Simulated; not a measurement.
# ZnO: Seebeck coefficient against doping

Zincite (ZnO), hexagonal, space group P6₃mc (No. 186); a = 3.249 Å and c = 5.206 Å. The bands were computed in Quantum ESPRESSO with PBE on 18 × 18 × 10 k-points. The curves assume rigid bands and one relaxation time τ for all carriers.

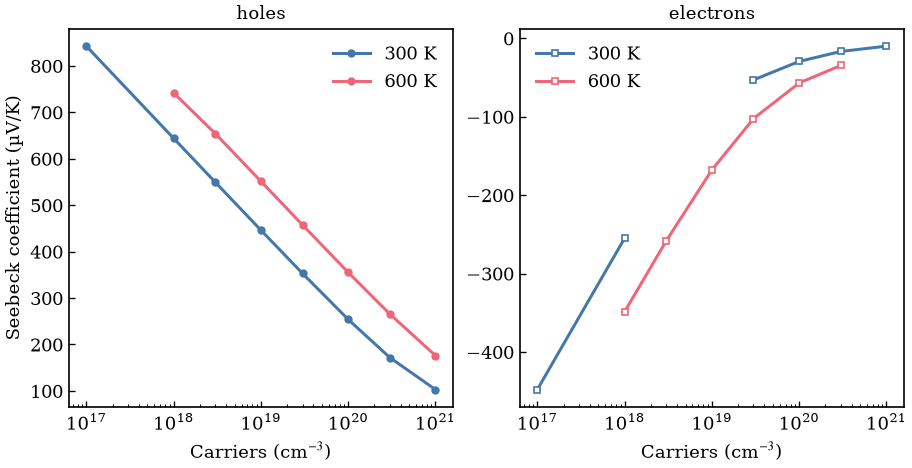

With 10²⁰ carriers per cm³ at 300 K, holes give 254 µV/K and electrons −29 µV/K. The density-of-states masses at 300 K, all valleys counted, are 3.1 m_e for holes and 0.15 m_e for electrons; the heavier side has the larger |S|. Between 10¹⁸ and 10¹⁹ cm⁻³ |S| of holes falls by 198 µV/K, close to (k_B/e) ln 10 = 198 µV/K, the step per tenfold doping when carriers are few enough for Boltzmann statistics. From 10²⁰ to 10²¹ cm⁻³ |S| of holes falls by only 151 µV/K; at the heavier doping the Fermi level lies 0.10 eV inside the band. At every doping shown |S| is larger at 600 K than at 300 K. Points that the mesh of k-points doesn't resolve are missing. Hot, lightly doped points are missing where electrons and holes conduct together: their S depends on the gap, and PBE tends to make it too small. PBE gives this crystal a gap of 0.80 eV, against about 3.44 eV measured; with it the electrons at Γ come out too light, so |S| of electrons is probably too small here.

Measured cost of this study's runs, whether or not they are used above (ZnO, 4 atoms), on shared hosts:

| program | run | level | k-mesh | cutoff | dense mesh | hardware | runs | wall time |
| --- | --- | --- | --- | --- | --- | --- | --- | --- |
| Quantum ESPRESSO's pw.x | SCF | PBE | 6×6×4 to 9×9×6 | 45 Ry to 84 Ry | – | 8 MPI ranks of Arm Neoverse N1 | 4 | 12 to 30 s each |
| Quantum ESPRESSO's pw.x | states at fixed density | PBE | 18×18×10 to 24×24×12 | 45 Ry to 84 Ry | 18×18×10 to 24×24×12 | 8 MPI ranks of Arm Neoverse N1 | 3 | 22 s to 1.7 min each |
| Quantum ESPRESSO's pw.x | bands at fixed density | PBE | – | 45 Ry to 84 Ry | – | 8 MPI ranks of Arm Neoverse N1 | 9 | 2.5 to 30 s each |
| BoltzTraP2 | BoltzTraP2 interpolation and integration | PBE | – | – | 24×24×12 | 8 threads of Arm Neoverse N1 | 1 | 11 s |
| Quantum ESPRESSO's pw.x | relaxation of atoms | PBE | 9×9×4 | 84 Ry | – | 8 MPI ranks of Arm Neoverse N1 | 6 | 61 s to 5.5 min each |
| Quantum ESPRESSO's pw.x | SCF | PBE, spin-orbit | 9×9×6 | 84 Ry | – | 8 MPI ranks of Arm Neoverse N1 | 1 | 1.7 min |
| Quantum ESPRESSO's pw.x | states at fixed density | PBE, spin-orbit | 18×18×8 | 84 Ry | 18×18×8 | 8 MPI ranks of Arm Neoverse N1 | 1 | 3.8 min |
| Quantum ESPRESSO's pw.x | bands at fixed density | PBE, spin-orbit | – | 84 Ry | – | 8 MPI ranks of Arm Neoverse N1 | 1 | 2.4 min |

Each time is that of one step. Some steps read the files of earlier runs, which need not all be listed here.

[This study's Quantum ESPRESSO runs used version 7.5.]
